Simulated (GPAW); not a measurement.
System: CsCl-type ScHg, space group Pm-3m, 2 atoms in the cell.

```cif
data_structure
_symmetry_space_group_name_H-M 'Pm-3m'
_symmetry_Int_Tables_number 221
_cell_length_a 3.4800
_cell_length_b 3.4800
_cell_length_c 3.4800
_cell_angle_alpha 90.000
_cell_angle_beta 90.000
_cell_angle_gamma 90.000
_cell_volume 42.14
loop_
_atom_site_label
_atom_site_type_symbol
_atom_site_symmetry_multiplicity
_atom_site_Wyckoff_symbol
_atom_site_fract_x
_atom_site_fract_y
_atom_site_fract_z
_atom_site_occupancy
Hg1 Hg 1 a 0.00000 0.00000 0.00000 1
Sc1 Sc 1 b 0.50000 0.50000 0.50000 1
```

GPAW 26.7.0; LDA, the program's PAW data sets (release 1.2.1) made for this functional, spin-orbit coupling, no magnetisation, 3×3×3 k mesh, 600 eV cutoff, Fermi-Dirac smearing of 0.05 eV.

Predict the main features of the band structure. The path is Γ–X–M–Γ–R–X|M–R.

A metal: 6 spinor bands cross the Fermi level along this path (the two partners of a degenerate pair count as two). Bands cross the Fermi level on every line of the path. At R the nearest levels lie 0.39 eV below and 3.43 eV above the Fermi level.

The k mesh is coarse (spacing up to 0.60 Å⁻¹), so the values aren't converged. This program's spin-orbit splittings come out too wide for heavy elements. Bands are joined in order of energy, so crossings between the computed points show as kinks or gaps.

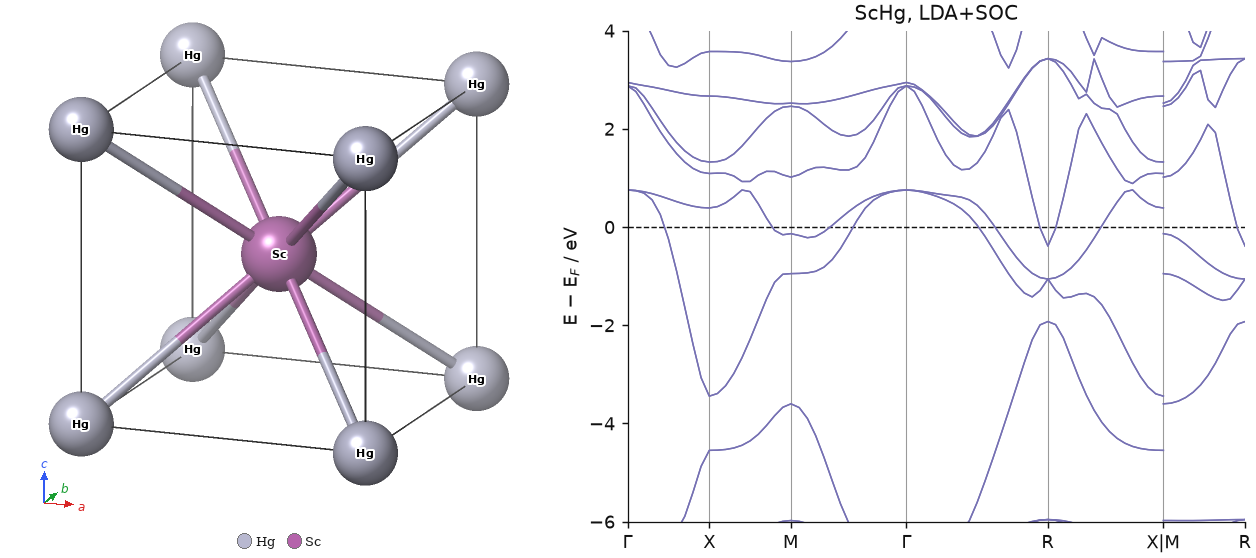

Band structure, beside the structure. Energies are counted from the Fermi level.

The LDA band structure with spin-orbit coupling behind this (2 atoms in its input) took 99 s of wall time on 4 MPI ranks of Intel Xeon 6975P-C (Granite Rapids). The host was shared with other jobs.
